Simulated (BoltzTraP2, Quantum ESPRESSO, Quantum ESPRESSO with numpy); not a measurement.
# InP: Seebeck coefficient, 600 K against p-type doping, fitted and tested on a withheld row

The database entry behind the starting cell differs from later determinations by our own check (0.1 to 0.3 % short, probably kX units), so it need not match the best structure at ambient conditions.

System: InP, 1 In and 1 P in the cell, space group F-43m. Cell as run: a = 4.144, b = 4.144, c = 4.144 Å, angles 60.0, 60.0, 60.0°, 2 atoms. From the study “InP: band edges, effective masses and transport”.

Method: DFT PBEsol, scalar-relativistic, plane waves, PseudoDojo norm-conserving pseudopotentials (Quantum ESPRESSO 7.5). Settings shared by all rows: cutoff 70 Ry. The valence top is 3-fold degenerate, so holes have several branches whose masses depend on direction. Spin–orbit coupling, left out here, would split a branch off, which lowers the hole density of states and the p-type Seebeck coefficient. Semilocal functionals usually give gaps that are too small, and light masses that are too light along with them. Spin–orbit coupling is left out, which can shift and split bands of the heavier elements.

Boltzmann transport in rigid bands with a constant relaxation time, without phonon drag. Mean of the diagonal.

The table, with one value held back:

| p-type doping (cm⁻³) | Seebeck coefficient, 600 K (μV/K) |
| --- | --- |
| 1.000e17 | 321.9 |
| 1.000e18 | 624.5 |
| 3.000e18 | 538.0 |
| 1.000e19 | ? |
| 3.000e19 | 341.6 |
| 1.000e20 | 240.7 |
| 3.000e20 | 155.1 |
| 1.000e21 | 83.7 |

Q: What Seebeck coefficient, 600 K should the row at p-type doping = 1.000e19 cm⁻³ hold? Fit a suitable law to the other rows.

**Law.** For a non-degenerate semiconductor the Seebeck coefficient moves by (k/e) ln 10 = 198 μV/K for each decade of carriers, a straight line in log10 n. Only rows with |S| over 200 μV/K (a picked bound, near the onset of degeneracy) and past any maximum of |S| are used. In symbols, S = c0 + c1 log10 n, with Seebeck coefficient, 600 K in μV/K.

**Fit.** Least squares on 3 rows: the means are 19.318 for log10 n and 373.433 for the value; the sums about the means are Sxx = 1.19769 and Sxy = -233.986. So c1 = Sxy/Sxx = -195.365 and c0 = 373.433 − c1 × 19.318 = 4147.5.

| p-type doping (cm⁻³) | log10 n | computed | fit | computed − fit |
| --- | --- | --- | --- | --- |
| 3.000e18 | 18.477 | 538.0 | 537.74 | 0.26 |
| 3.000e19 | 19.477 | 341.6 | 342.38 | -0.78 |
| 1.000e20 | 20 | 240.7 | 240.20 | 0.50 |

The slope is -195 μV/K a decade, 98 % of the non-degenerate 198.

**Prediction.** At p-type doping = 1.000e19 cm⁻³, log10 n = 19, so the law predicts 435.56 μV/K. The computed value is 435.5 μV/K, within one unit of its last digit of the prediction. The row lies between fitted rows, so this is an interpolation.

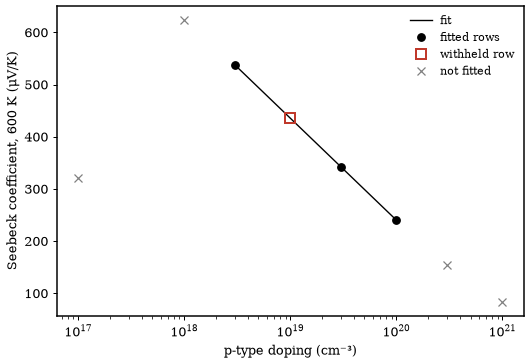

The rows, the fitted law and the withheld row.

Wall times in the study that this comes from, which may hold more runs than are used here (Quantum ESPRESSO's pw.x, PBEsol, InP, 2 atoms, cutoff 70 Ry), all on 8 MPI ranks of Arm Neoverse V2, shared host:

| run | k-mesh | dense mesh | wall time |
| --- | --- | --- | --- |
| SCF | 6×6×6 | – | 2.2 s |
| SCF | 8×8×8 | – | 4.5 s |
| states at fixed density | 20×20×20 | 20×20×20 | 25 s |
| bands at fixed density | – | – | 21 s |

Each time is that of one step. Some steps read the files of earlier runs, which need not all be listed here.

[Hosts, paths, dates, database ids (printed as entryN), source tags and the programs' standing remarks are cut or masked in the printed files.]
